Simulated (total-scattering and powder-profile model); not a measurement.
# Reading crystallite size from peak widths: SrMgF₄

SrMgF₄ (space group Cmc2₁, No. 36); a = 3.937 Å, b = 14.488 Å and c = 5.638 Å. The lines were simulated for Cu Kα₁ and Kα₂ radiation with everything equal but the crystallites: large ones, ones of 50 nm and 30 nm, and ones with a microstrain of 0.1 %. The left panel shows the shape that the simulation gives one line, without its neighbours; the right one shows the widths of all lines. All widths are those of the Kα₁ line alone; the Kα₂ line beside it widens the peak that is measured.

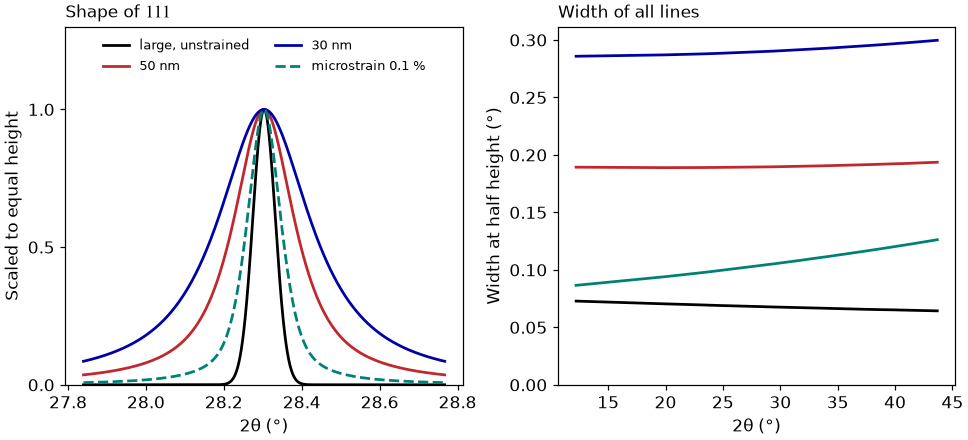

(111) at 28.3° is 0.068° wide for large, unstrained crystallites, which is the instrument's share, and 0.290° for crystallites of 30 nm. Scherrer's formula D = 0.9λ/(β cos θ), with the difference of 0.222° as β, gives 37 nm against the 30 nm put in; the two widths don't simply add, since the instrument's part is Gaussian and that of the size Lorentzian. Microstrain, a spread of the lattice constants, broadens lines by 4ε tan θ and so acts most at high angles (0.086° to 0.126° wide over this range at 0.1 %), while the size broadens them by 1/cos θ, nearly evenly at low angles. That difference tells the two apart.
